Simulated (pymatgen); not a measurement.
# X-ray and neutron powder patterns of BeS

BeS (space group F4̄3m, No. 216); a = 4.850 Å. The two patterns below are simulations from the same structure, for X-rays of 0.6199 Å and neutrons of 1.5402 Å (without magnetic scattering). The axis Q = 4π sin θ/λ doesn’t depend on the wavelength, so lines of the same planes stand at the same place.

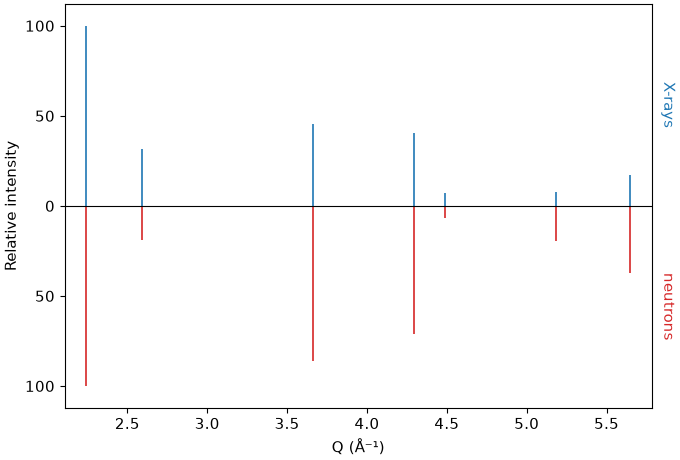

(111), at d = 2.800 Å, is the strongest line with both in the range shown. (220) goes from 45 % with X-rays to 86 % with neutrons. X-rays scatter from electrons, so S with 16 of them outweighs Be with 4, and the atoms' scattering falls off towards high Q. Neutrons scatter from nuclei, without such a fall-off, and with scattering lengths that have nothing to do with the number of electrons: 2.8 fm for S and 7.8 fm for Be. The X-ray pattern was computed with the atoms at rest, the neutron pattern with B factors of 1.0 to 1.6 Å². Both patterns are scaled to their strongest line in the range shown; lines under about 0.5 % are missing.

Measured cost of the runs behind these results (pymatgen, BeS), all on 1 thread of Arm Neoverse N1, shared host:

| run | wall time |
| --- | --- |
| X-ray powder pattern | 5.4 s |
| neutron powder pattern | 3.7 s |
